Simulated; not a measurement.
ScCl₃. A set of calculations on one system.

Space group R-3; not relaxed (largest force 1.0 eV/Å); the calculation finds a residual pressure of about −3 GPa at this fixed cell.

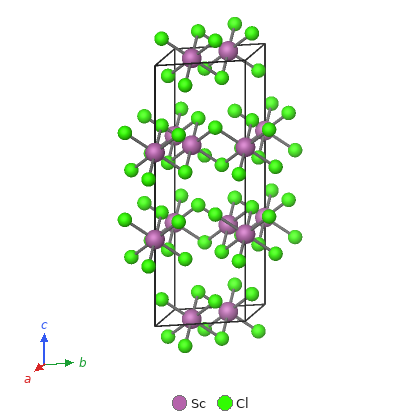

The conventional cell.

Input file:

```
crystal:
  lattice:
    - [-3.192, 5.5287061778, 0.0]
    - [-6.384, 0.0, 0.0]
    - [-3.192, 1.8429020593, 5.9266666667]
  atoms:
    - { symbol: Sc, position: [0.6667, 0.6667, 0.9999] }
    - { symbol: Sc, position: [0.3333, 0.3333, 0.0001] }
    - { symbol: Cl, position: [0.2513, 0.918, 0.246] }
    - { symbol: Cl, position: [0.5847, 0.2513, 0.246] }
    - { symbol: Cl, position: [0.918, 0.5847, 0.246] }
    - { symbol: Cl, position: [0.7487, 0.082, 0.754] }
    - { symbol: Cl, position: [0.4153, 0.7487, 0.754] }
    - { symbol: Cl, position: [0.082, 0.4153, 0.754] }
basis:
  ecutwfc: 420
  fft_grid_basis: typed
kpoints:
  mp_grid: { grid: [6, 6, 6] }
hamiltonian:
  xc: pbe
  pseudopotentials: { kind: paw }
scf:
  occupations: { method: gaussian, width: 0.05 }
output:
  forces: true
  stress: true
  eigenvalues: true
  bader: true
  write_density: true
  volumetric_format: npy
  elf: true
```

Run with:

```sh
dft run input.yaml --threads 2 --pin off --max-ram 4096MiB --backend cpu --events-out ev --progress --plain --runs-dir out
```

The picture shows the conventional cell (a = 6.38 Å, b = 6.38 Å, c = 17.78 Å, α = 90.00°, β = 90.00°, γ = 120.00°).

These are results of DFT PBE, scalar-relativistic, plane waves, PAW, not measurements.

Core electrons are frozen (PAW), so the maps are meaningful between the atoms, not at the nuclei.

Part 1: Bonding charge

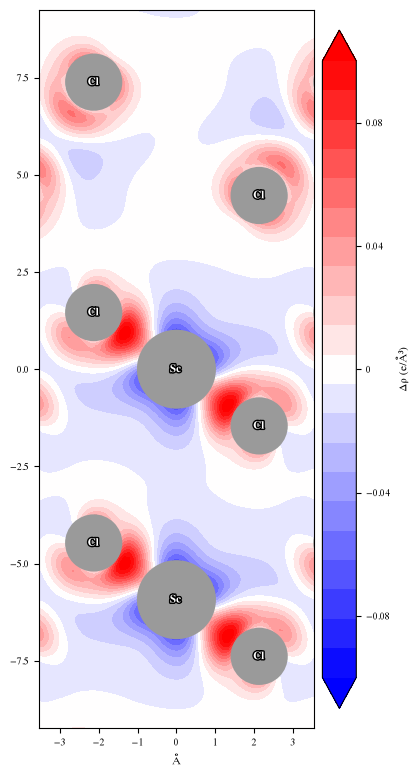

Bonding charge density, ρ(crystal) − Σ ρ(neutral atoms): a map on the (010) plane of the conventional cell, with grey discs over the atomic cores. Cores are masked to 1.0 Å (Sc) and 0.7 Å (Cl).

**What does the deformation density say about the bonding?**

Cl–Sc (2.58 Å): Δρ is +0.07 e/Å³ at the midpoint.
- Over the whole cell, outside the masked cores, the largest gain, 0.11 e/Å³, lies 0.9 Å from a chlorine nucleus, and the largest loss lies at the edge of the masked core of Sc.
- In all about 0.19 e an atom is rearranged against the free atoms.
- Bader charges: Sc +1.95 and Cl −0.65 e.

Part 2: Moving an atom

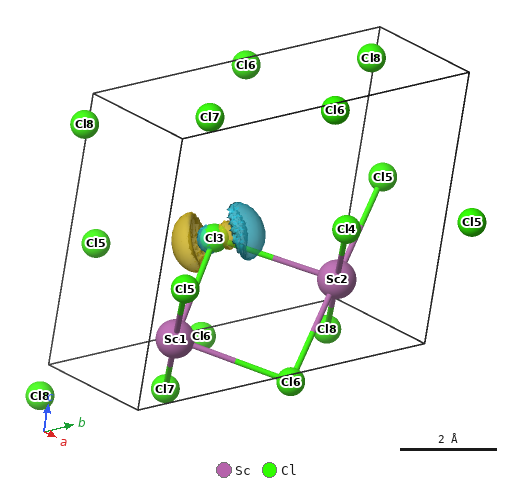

ScCl₃: one atom of the 8-atom cell (and its periodic copies) was moved a little. Density after less density before, yellow at +0.3 and cyan at −0.3 e/Å³, seen slightly off an axis; cell a = 6.38 Å, b = 6.38 Å, c = 6.98 Å, α = 62.78°, β = 62.78°, γ = 60.00°. The lobes lie largely inside the PAW sphere, where the density is a smoothed one.

Not relaxed before the move (largest force 1.0 eV/Å).

**Which atom moved, and which way?**

Cl3 moved towards the yellow lobe, to the left in the picture. In the run the shift was 0.15 Å along [0 −1 0] in the axes of the cell drawn.

**What restoring force does the calculation give for this move?**

The force on it changes by 0.43 eV/Å along the move, against it: a stiffness of about 2.9 eV/Å² for this sublattice shift.

Part 3: Change of volume

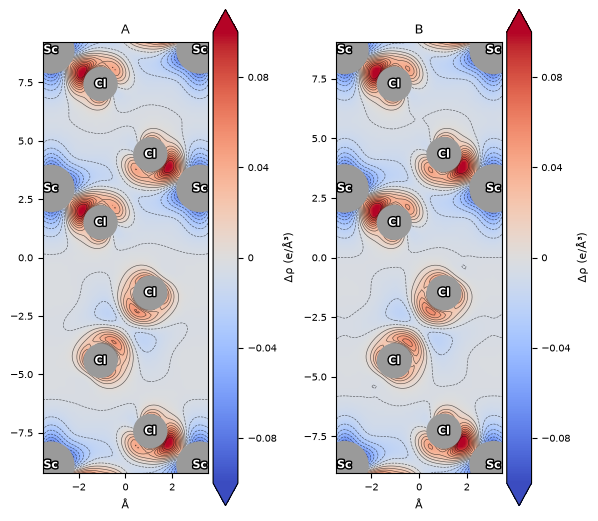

ScCl₃: deformation density on the (010) plane of the conventional cell at two volumes, with the same fractional coordinates and one colour scale. Grey discs cover the cores. Panel B has 94 % of the volume of panel A.

**How do bonds, bonding charge and pressure respond to this change of volume?**

From A to B, Cl–Sc goes from 2.58 to 2.53 Å, and Δρ at its midpoint from +0.07 to +0.08 e/Å³. The pressure is −2.9 GPa in A and 0.0 GPa in B. Bader charges in A: Sc +1.95 and Cl −0.65 e; in B: Sc +1.94 and Cl −0.65 e. The rearranged charge is 0.19 e an atom in A and 0.19 e in B. The scaled cell isn't relaxed: forces reach 0.6 eV/Å.

Part 4: Putting it together

Charge passes from Sc (Pauling electronegativity 1.36) to Cl (3.16), the direction that the scale predicts; the Bader charges fall short of whole formal charges, as they usually do. The two pressures give a mean stiffness −ΔP/Δln V of about 46 GPa over this range, with the atoms held at their fractional positions.

Cost: 3 timed runs behind this (inputs of 8 atoms) took 55 to 93 s of wall time each, on 2 threads of Arm Neoverse N1. The hosts were shared with other jobs. The program was a development build.
